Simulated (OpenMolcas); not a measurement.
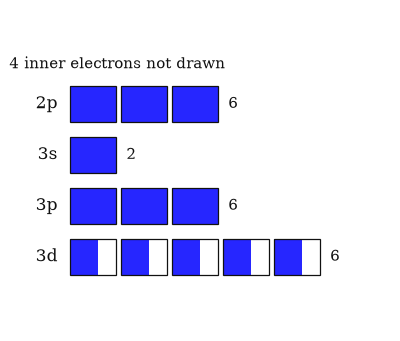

Fig. 1: The outer shells of the leading configuration of the lowest level: a box for each of the 2l + 1 orbitals, shaded by the share of the shell that is filled, with the electron count at the right.

**Fe²⁺: multiconfigurational calculation (part 1 of 2)**

Fe²⁺, among 3 point charges of −3 e at 1.99 Å, trigonal planar (D3h), whose field is part of the energies. Computed at this level: state-averaged CASSCF, active space 6 electrons in the shell 3d, basis ANO-RCC-VDZP, DKH2 scalar Hamiltonian, spin-orbit coupling by RASSI with atomic mean-field integrals (OpenMolcas).

Summary:

```
                                 quantity                      value
                                  outcome                  converged
      energy of the lowest spin-free term        −1275.41256 hartree
    energy of the lowest spin-orbit level        −1275.41277 hartree
largest spread among components of a term                   0.0 cm⁻¹
                                 hardware  1 CPU thread, shared host
                                wall time                       22 s
```

Remarks:

Without dynamic correlation the splittings between terms come out too large, often by 20 to 50 %. Limits: point charges lack covalency, field too small at true ligand charges; small active space favours high spin, ground spin may be wrong.

The input:
```
&GATEWAY
Coord
1

Fe 0.0 0.0 0.0
Basis=ANO-RCC-VDZP
Group=NoSym
NoMove
AngMom=0.0 0.0 0.0
AMFI
XField
3 Angstrom 0
1.990000 0.000000 0.000000 -3.000000
-0.995000 1.723391 0.000000 -3.000000
-0.995000 -1.723391 0.000000 -3.000000
&SEWARD
&RASSCF
FileOrb=start.orb
Symmetry=1
Spin=5
nActEl=6 0 0
Inactive=9
Ras2=5
CIRoot=5 5 1
SDav=5
CIMx=300
Iter=120 100
PrWF=0.3
OrbListing=Nothing
MaxOrb=0
>>> COPY $Project.JobIph JOB001
&RASSCF
FileOrb=start.orb
Symmetry=1
Spin=3
nActEl=6 0 0
Inactive=9
Ras2=5
CIRoot=45 45 1
SDav=45
CIMx=300
Iter=120 100
PrWF=0.3
OrbListing=Nothing
MaxOrb=0
>>> COPY $Project.JobIph JOB002
&RASSCF
FileOrb=start.orb
Symmetry=1
Spin=1
nActEl=6 0 0
Inactive=9
Ras2=5
CIRoot=50 50 1
SDav=50
CIMx=300
Iter=120 100
PrWF=0.3
OrbListing=Nothing
MaxOrb=0
>>> COPY $Project.JobIph JOB003
&RASSI
NrOfJobIphs=3 5 45 50
1 2 3 4 5
1 2 3 4 5 6 7 8 9 10 11 12 13 14 15 16 17 18 19 20 21 22 23 24 25 26 27
28 29 30 31 32 33 34 35 36 37 38 39 40 41 42 43 44 45
1 2 3 4 5 6 7 8 9 10 11 12 13 14 15 16 17 18 19 20 21 22 23 24 25 26 27
28 29 30 31 32 33 34 35 36 37 38 39 40 41 42 43 44 45 46 47 48 49 50
IphNames
JOB001
JOB002
JOB003
EJob
SpinOrbit
DIPRint=1.0
SOCoupling=1000.0
Subsets=2
Property=9
'ANGMOM' 1 'ANGMOM' 2 'ANGMOM' 3 'MLTPL  1' 1 'MLTPL  1' 2 'MLTPL  1' 3
'AMFI' 1 'AMFI' 2 'AMFI' 3
SOProperty=3
'ANGMOM' 1 'ANGMOM' 2 'ANGMOM' 3
```

The file start.orb holds starting orbitals from an earlier step. A driver script formed the levels outside the program, from RASSI's spin-orbit matrix and the active-space energies, averaged over the components of each term or state.

Run as:
```bash
OMP_NUM_THREADS=1 MOLCAS_MEM=1689 MOLCAS_PROJECT=a pymolcas a.inp > a.log  # once for each step of the input, in one work folder
```

The program's output (extracts):
```
--- SEWARD ---
Basis set label: FE.ANO-RCC...5S4P2D1F.

      Electronic valence basis set:
      ------------------
      Associated Effective Charge  26.000000 au
      Associated Actual Charge     26.000000 au
      Nuclear Model: Point charge

      Shell  nPrim  nBasis  Cartesian Spherical Contaminant
         s      21       5        X
         p      15       4        X
         d      10       2                 X
         f       6       1                 X
                  Relativistic Douglas-Kroll-Hess integrals:
                    - DKH order of Hamiltonian: 2
                    - DKH order of Properties : 0
                  Atomic mean-field integrals
--- RASSCF ---
Wave function specifications:
      -----------------------------

      Number of closed shell electrons          18
      Number of electrons in active shells       6
      Max number of holes in RAS1 space          0
      Max nr of electrons in RAS3 space          0
      Number of inactive orbitals                9
      Number of active orbitals                  5
      Number of secondary orbitals              20
      Spin quantum number                      2.0
      State symmetry                             1
Orbital specifications:
      -----------------------

      Symmetry species                           1
                                                 a
      Frozen orbitals                            0
      Inactive orbitals                          9
      Active orbitals                            5
      RAS1 orbitals                              0
      RAS2 orbitals                              5
      RAS3 orbitals                              0
      Secondary orbitals                        20
      Deleted orbitals                           0
      Number of basis functions                 34
      Number of CSFs                             5
      Number of root(s) required                 5
      Iter CI   SX   CI       RASSCF       Energy    max ROT     max BLB   max BLB  Level Ln srch  Step   QN
          iter iter root      energy       change     param      element    value   shift minimum  type update
 Nr of preliminary CI iterations:   1
      Total energies have been shifted. Add                -1000.00 au
        1   1    8    0  -275.26888905    0.00E+00   8.52E-02   14  27 1  2.02E-01*  0.41   0.00    SX    NO
        2   1    9    0  -275.33291172   -6.40E-02* -7.27E-02    9  22 1  1.29E-01*  0.55   0.00    SX    NO
        3   1    8    0  -275.34863722   -1.57E-02*  3.29E-02    7  20 1 -5.44E-02*  0.45   0.00    SX    NO
        4   1    8    0  -275.35327162   -4.63E-03* -3.04E-02   12  15 1 -2.56E-02*  0.49   0.00    SX    NO
        5   1    8    0  -275.35491334   -1.64E-03*  2.60E-02    7  20 1 -1.73E-02*  0.46   1.06    QN   YES
        6   1    8    0  -275.35578787   -8.75E-04*  2.41E-02    9  22 1 -9.69E-03*  0.46   1.98    LS   YES
        7   1    7    0  -275.35606582   -2.78E-04*  3.33E-03    9  22 1 -3.82E-03*  0.46   1.05    QN   YES
        8   1    7    0  -275.35612301   -5.72E-05*  2.62E-03   12  16 1 -1.64E-03*  0.46   1.79    LS   YES
        9   1    7    0  -275.35613688   -1.39E-05*  2.93E-03    7  20 1  2.70E-03*  0.46   1.01    QN   YES
       10   1    7    0  -275.35614762   -1.07E-05*  1.71E-03   12  16 1 -8.38E-04*  0.46   1.59    LS   YES
       11   1    7    0  -275.35614932   -1.70E-06* -1.35E-03   14  27 1  6.64E-04*  0.46   1.00    QN   YES
       12   1    6    0  -275.35615119   -1.87E-06* -1.44E-03    7  20 1 -3.46E-04*  0.46   2.07    LS   YES
       13   1    6    0  -275.35615188   -6.85E-07* -1.50E-04   14  20 1 -1.44E-04*  0.46   1.00    QN   YES
       14   1    6    0  -275.35615194   -6.69E-08*  7.59E-05   14  27 1 -6.05E-05   0.46   1.55    QN   YES
       15   1    4    0  -275.35615196   -1.30E-08*  7.53E-06   11  24 1  7.95E-06   0.46   1.06    QN   YES
       16   1    4    0  -275.35615196   -3.31E-10   3.49E-06    9  22 1  3.52E-06   0.46   1.46    QN   YES
      Convergence after 16 iterations
       17   1    4    0  -275.35615196   -4.48E-11   3.49E-06    9  19 1 -4.24E-07   0.46   1.46    QN   YES
      Natural orbitals and occupation numbers for root  1
      sym 1:   1.000000   1.000000   2.000000   1.000000   1.000000
      Natural orbitals and occupation numbers for root  2
      sym 1:   1.000000   2.000000   1.000000   1.000000   1.000000
      Natural orbitals and occupation numbers for root  3
      sym 1:   1.000000   1.000000   1.000000   2.000000   1.000000
::    RASSCF root number  1 Total energy:  -1275.41255810
::    RASSCF root number  2 Total energy:  -1275.37203103
::    RASSCF root number  3 Total energy:  -1275.37203103
::    RASSCF root number  4 Total energy:  -1275.31206981
::    RASSCF root number  5 Total energy:  -1275.31206981
--- RASSCF ---
Wave function specifications:
      -----------------------------

      Number of closed shell electrons          18
      Number of electrons in active shells       6
      Max number of holes in RAS1 space          0
      Max nr of electrons in RAS3 space          0
      Number of inactive orbitals                9
      Number of active orbitals                  5
      Number of secondary orbitals              20
      Spin quantum number                      1.0
      State symmetry                             1
Orbital specifications:
      -----------------------

      Symmetry species                           1
                                                 a
      Frozen orbitals                            0
      Inactive orbitals                          9
      Active orbitals                            5
      RAS1 orbitals                              0
      RAS2 orbitals                              5
      RAS3 orbitals                              0
      Secondary orbitals                        20
      Deleted orbitals                           0
      Number of basis functions                 34
      Number of CSFs                            45
      Number of root(s) required                45
      Iter CI   SX   CI       RASSCF       Energy    max ROT     max BLB   max BLB  Level Ln srch  Step   QN
          iter iter root      energy       change     param      element    value   shift minimum  type update
 Nr of preliminary CI iterations:   1
      Total energies have been shifted. Add                -1000.00 au
        1   1    9    0  -275.20478067    0.00E+00   1.05E-02   10  23 1 -2.18E-02*  0.45   0.00    SX    NO
        2   1    8    0  -275.20558014   -7.99E-04* -4.24E-03    7  22 1 -2.07E-02*  0.43   0.00    SX    NO
        3   1    9    0  -275.20573295   -1.53E-04*  3.33E-03    8  21 1  6.28E-03*  0.44   0.00    SX    NO
        4   1    8    0  -275.20577762   -4.47E-05* -1.31E-03    7  22 1 -5.57E-03*  0.43   0.00    SX    NO
        5   1    8    0  -275.20579295   -1.53E-05*  1.09E-03    9  20 1  2.66E-03*  0.43   0.67    QN   YES
        6   1    7    0  -275.20580052   -7.57E-06*  1.35E-03   12  16 1 -5.10E-04*  0.43   1.20    QN   YES
        7   1    7    0  -275.20580200   -1.47E-06*  1.33E-03   12  16 1 -3.06E-04*  0.43   1.99    LS   YES
        8   1    6    0  -275.20580248   -4.84E-07* -5.36E-04    7  22 1 -5.42E-04*  0.43   1.00    QN   YES
        9   1    6    0  -275.20580289   -4.14E-07* -3.03E-04   10  23 1  1.52E-04*  0.43   1.57    LS   YES
       10   1    6    0  -275.20580296   -6.21E-08* -6.31E-05    7  22 1  7.99E-05   0.43   1.00    QN   YES
       11   1    6    0  -275.20580298   -2.41E-08* -7.40E-05   12  25 1 -3.76E-05   0.43   2.00    QN   YES
       12   1    5    0  -275.20580299   -8.93E-09   1.22E-05   12  15 1 -9.78E-06   0.43   1.04    QN   YES
      Convergence after 12 iterations
       13   1    5    0  -275.20580299   -2.64E-10   1.22E-05   12  15 1 -5.02E-06   0.43   1.04    QN   YES
      Natural orbitals and occupation numbers for root  1
      sym 1:   0.757855   1.314709   1.854873   1.314709   0.757855
      Natural orbitals and occupation numbers for root  2
      sym 1:   0.757025   1.317233   1.851485   1.317233   0.757024
      Natural orbitals and occupation numbers for root  3
      sym 1:   1.000108   1.007288   1.985424   0.999892   1.007288
::    RASSCF root number  1 Total energy:  -1275.30417621
::    RASSCF root number  2 Total energy:  -1275.30400590
::    RASSCF root number  3 Total energy:  -1275.29866499
::    RASSCF root number  4 Total energy:  -1275.29866499
::    RASSCF root number  5 Total energy:  -1275.29096004
::    RASSCF root number  6 Total energy:  -1275.29096004
::    RASSCF root number  7 Total energy:  -1275.28612877
::    RASSCF root number  8 Total energy:  -1275.28612877
::    RASSCF root number  9 Total energy:  -1275.28138690
::    RASSCF root number 10 Total energy:  -1275.28138690
::    RASSCF root number 11 Total energy:  -1275.28053500
::    RASSCF root number 12 Total energy:  -1275.27376427
::    RASSCF root number 13 Total energy:  -1275.27376427
::    RASSCF root number 14 Total energy:  -1275.26938385
::    RASSCF root number 15 Total energy:  -1275.26533642
::    RASSCF root number 16 Total energy:  -1275.26533641
::    RASSCF root number 17 Total energy:  -1275.25371774
::    RASSCF root number 18 Total energy:  -1275.25371774
::    RASSCF root number 19 Total energy:  -1275.24925880
::    RASSCF root number 20 Total energy:  -1275.24753028
::    RASSCF root number 21 Total energy:  -1275.24734496
::    RASSCF root number 22 Total energy:  -1275.22790217
::    RASSCF root number 23 Total energy:  -1275.22790217
::    RASSCF root number 24 Total energy:  -1275.22305096
::    RASSCF root number 25 Total energy:  -1275.20891295
::    RASSCF root number 26 Total energy:  -1275.20891294
::    RASSCF root number 27 Total energy:  -1275.20531355
::    RASSCF root number 28 Total energy:  -1275.20518770
::    RASSCF root number 29 Total energy:  -1275.19899924
::    RASSCF root number 30 Total energy:  -1275.19899924
--- RASSCF ---
Wave function specifications:
      -----------------------------

      Number of closed shell electrons          18
      Number of electrons in active shells       6
      Max number of holes in RAS1 space          0
      Max nr of electrons in RAS3 space          0
      Number of inactive orbitals                9
      Number of active orbitals                  5
      Number of secondary orbitals              20
      Spin quantum number                      0.0
      State symmetry                             1
Orbital specifications:
      -----------------------

      Symmetry species                           1
                                                 a
      Frozen orbitals                            0
      Inactive orbitals                          9
      Active orbitals                            5
      RAS1 orbitals                              0
      RAS2 orbitals                              5
      RAS3 orbitals                              0
      Secondary orbitals                        20
      Deleted orbitals                           0
      Number of basis functions                 34
      Number of CSFs                            50
      Number of root(s) required                50
      Iter CI   SX   CI       RASSCF       Energy    max ROT     max BLB   max BLB  Level Ln srch  Step   QN
          iter iter root      energy       change     param      element    value   shift minimum  type update
 Nr of preliminary CI iterations:   1
      Total energies have been shifted. Add                -1000.00 au
        1   1    8    0  -275.13114175    0.00E+00   5.39E-03   10  23 1 -1.08E-02*  0.43   0.00    SX    NO
        2   1    8    0  -275.13133906   -1.97E-04* -2.32E-03    7  22 1 -1.06E-02*  0.42   0.00    SX    NO
        3   1    8    0  -275.13137927   -4.02E-05*  1.90E-03    8  21 1  3.56E-03*  0.42   0.00    SX    NO
        4   1    7    0  -275.13139197   -1.27E-05* -7.76E-04    7  22 1 -3.11E-03*  0.42   0.00    SX    NO
        5   1    7    0  -275.13139665   -4.68E-06*  5.95E-04    8  21 1  1.59E-03*  0.42   0.65    QN   YES
        6   1    6    0  -275.13139921   -2.56E-06*  6.82E-04   12  16 1 -2.74E-04*  0.42   1.15    QN   YES
        7   1    6    0  -275.13139960   -3.96E-07*  7.75E-04   12  16 1 -1.70E-04*  0.42   2.14    LS   YES
        8   1    6    0  -275.13139976   -1.57E-07*  2.70E-04    7  22 1 -2.82E-04*  0.42   1.00    QN   YES
        9   1    6    0  -275.13139987   -1.08E-07*  1.30E-04   10  23 1  6.84E-05   0.42   1.48    LS   YES
       10   1    6    0  -275.13139988   -1.28E-08* -3.26E-05    8  21 1  3.88E-05   0.42   1.00    QN   YES
       11   1    5    0  -275.13139989   -5.93E-09  -3.31E-05   10  18 1  1.78E-05   0.42   2.00    QN   YES
      Convergence after 11 iterations
       12   1    5    0  -275.13139989   -2.12E-09  -3.31E-05   12  15 1 -4.05E-06   0.42   2.00    QN   YES
      Natural orbitals and occupation numbers for root  1
      sym 1:   0.999904   1.000117   1.999958   1.000117   0.999904
      Natural orbitals and occupation numbers for root  2
      sym 1:   1.000001   1.000000   1.999999   1.000000   1.000000
      Natural orbitals and occupation numbers for root  3
      sym 1:   0.788476   1.285565   1.851918   1.285565   0.788476
::    RASSCF root number  1 Total energy:  -1275.25779944
::    RASSCF root number  2 Total energy:  -1275.25779343
::    RASSCF root number  3 Total energy:  -1275.24531393
::    RASSCF root number  4 Total energy:  -1275.24054339
::    RASSCF root number  5 Total energy:  -1275.24054339
::    RASSCF root number  6 Total energy:  -1275.23091825
::    RASSCF root number  7 Total energy:  -1275.23061983
::    RASSCF root number  8 Total energy:  -1275.23030206
::    RASSCF root number  9 Total energy:  -1275.23030206
::    RASSCF root number 10 Total energy:  -1275.22951050
::    RASSCF root number 11 Total energy:  -1275.22951050
::    RASSCF root number 12 Total energy:  -1275.21554509
::    RASSCF root number 13 Total energy:  -1275.21233581
::    RASSCF root number 14 Total energy:  -1275.21233581
::    RASSCF root number 15 Total energy:  -1275.21212978
::    RASSCF root number 16 Total energy:  -1275.21212978
::    RASSCF root number 17 Total energy:  -1275.21183641
::    RASSCF root number 18 Total energy:  -1275.21166169
::    RASSCF root number 19 Total energy:  -1275.20406874
::    RASSCF root number 20 Total energy:  -1275.20406874
::    RASSCF root number 21 Total energy:  -1275.19523995
::    RASSCF root number 22 Total energy:  -1275.19523995
::    RASSCF root number 23 Total energy:  -1275.18240632
::    RASSCF root number 24 Total energy:  -1275.18240632
::    RASSCF root number 25 Total energy:  -1275.17781080
::    RASSCF root number 26 Total energy:  -1275.17544461
::    RASSCF root number 27 Total energy:  -1275.17543221
::    RASSCF root number 28 Total energy:  -1275.16346683
::    RASSCF root number 29 Total energy:  -1275.16346683
::    RASSCF root number 30 Total energy:  -1275.12570111
```

(Continued in part 2.)
